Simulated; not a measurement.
# Spin waves in GdCuSi

GdCuSi, hexagonal, space group P6̄m2 (No. 187), with a = 4.085 Å and c = 4.033 Å. Magnons computed with PBEsol with a Hubbard term (U − J = 6.0 eV on Gd, a chosen value on which the result depends), from exchange couplings between the atomic moments.

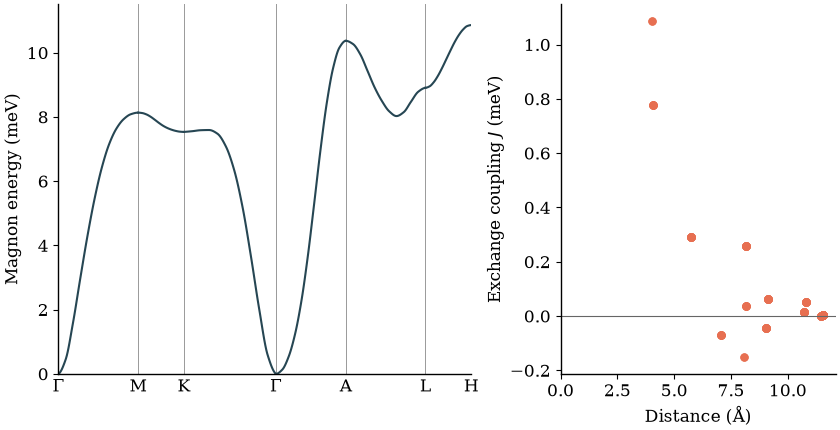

The order computed is ferromagnetic, with moments of 7.15 μB on Gd. Of the magnetic orders that were compared for this material it has the lowest energy; the real crystal may still order differently. The one branch reaches up to 10.9 meV, at H. The right-hand panel shows the strongest couplings. The largest, 1.1 meV between Gd atoms 4.03 Å apart, favours parallel moments. Energies are minus the sum of J e·e′ over all pairs, each counted twice, with unit vectors e. The calculation is adiabatic: no gap from magnetic anisotropy, and no damping, which in a metal can wash out the upper branches.

The run says nothing on whether this crystal structure is the stable one.

Run time: 5.2 min on 4 threads of Arm Neoverse V2, shared host (SCF, exchange couplings and bands, from a saved state, PBEsol+U, spin-polarised, GdCuSi, 3 atoms, k-mesh 12×12×10, cutoff 420 eV). The earlier runs whose files it reads are not counted.
